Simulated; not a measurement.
# The crystal structure of CaCl₂

CaCl₂, orthorhombic, space group Pnnm (No. 58), with a = 6.054 Å, b = 6.340 Å and c = 4.073 Å. This is the relaxed structure, by PBEsol with D3(BJ) dispersion.

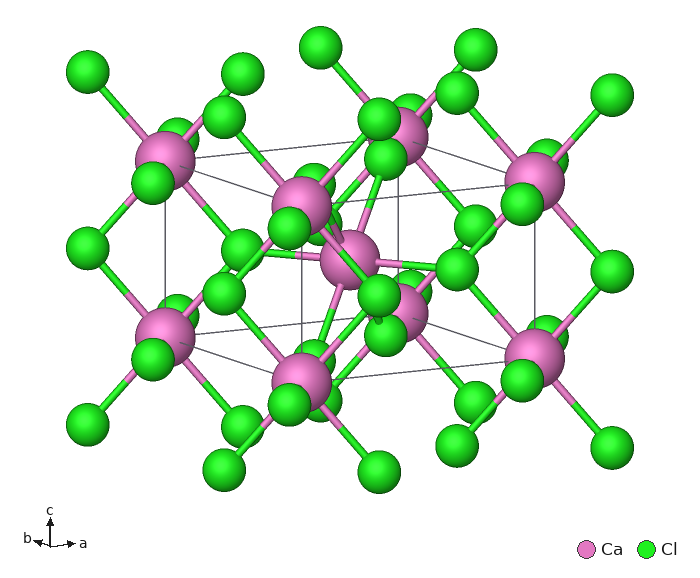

The frame is the conventional cell. Atoms beyond the cell are drawn where they complete the neighbours of those inside.

Around each Ca lie six Cl, at the corners of an octahedron, 2.69 Å away. The CaCl₆ octahedra share edges and corners with one another. Each Cl is bound to three Ca. The bonds link all atoms into one three-dimensional net.

The conventional cell holds 2 formula units in 156.3 Å³, which makes a density of 2.36 g/cm³.

Measured cost: 8.6 s on 8 threads of Arm Neoverse V2, shared host (cell relaxation, PBEsol+D3(BJ), CaCl2, 6 atoms, k-mesh 4×4×6, cutoff 420 eV).
